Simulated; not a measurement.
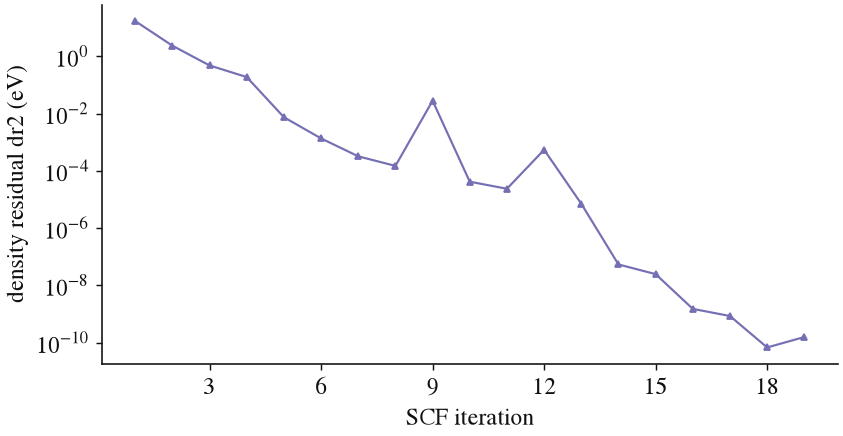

The plot shows the SCF iterations of a calculation: density residual dr2. dr2 is the charge part; the magnetisation has a residual of its own.

SiC (8 atoms in the cell), run with an electronic-structure code.

```
crystal:
  lattice:
    - [-3.0759982064, 0.0, 0.0]
    - [-1.5379991032, -2.6638925888, 0.0]
    - [-2.6913446307, -1.553848547, 10.096]
  atoms:
    - { symbol: Si, position: [-0.0479990417, -0.0479990417, 0.65375], spin: 2.0 }
    - { symbol: Si, position: [0.2436509583, 0.2436509583, 0.15375], spin: 4.0 }
    - { symbol: Si, position: [0.1395092917, 0.1395092917, 0.90375], spin: -0.5 }
    - { symbol: Si, position: [0.4311592917, 0.4311592917, 0.40375], spin: -4.0 }
    - { symbol: C, position: [-0.1602842917, -0.1602842917, 0.84625], spin: -2.0 }
    - { symbol: C, position: [0.1313657083, 0.1313657083, 0.34625], spin: 0.5 }
    - { symbol: C, position: [0.6105240417, 0.6105240417, 0.09625], spin: 0.5 }
    - { symbol: C, position: [0.3188740417, 0.3188740417, 0.59625], spin: -0.5 }
basis:
  ecutwfc: "200 eV"
kpoints:
  mp_grid: { grid: [10, 10, 3], shift: [0.5, 0.5, 0.5] }
hamiltonian:
  xc: lda
scf:
  occupations: { method: gaussian, width: 0.05 }
output:
  forces: true
  eigenvalues: true
  stress: true
magnetization:
  spin_polarized: true
```

Launched with:
```bash
dft run input.yaml --threads 2 --pin off --max-ram 5120MiB --backend cpu --events-out ev --progress --plain --runs-dir out
```

Did the calculation converge?

Answer. It converged, after 19 iterations. The residual falls unevenly and jumps up by a factor of two or more 3 times on the way down, most sharply at step 9 (by a factor of about 200). The program keeps the magnetisation out of the quasi-Newton mixer until iteration 7 and then restarts the mixer with it.

Is anything amiss with this input?

Answer. The cutoff lies under the one recommended for these potentials, so the energies aren't converged.

Timing: the run behind this (8 atoms in its input) needed 19 s (wall time) on 2 threads of Intel Xeon Platinum 8488C (Sapphire Rapids), with a peak memory of 0.41 GiB. The host was shared, so the time is rough. The program was a development build.
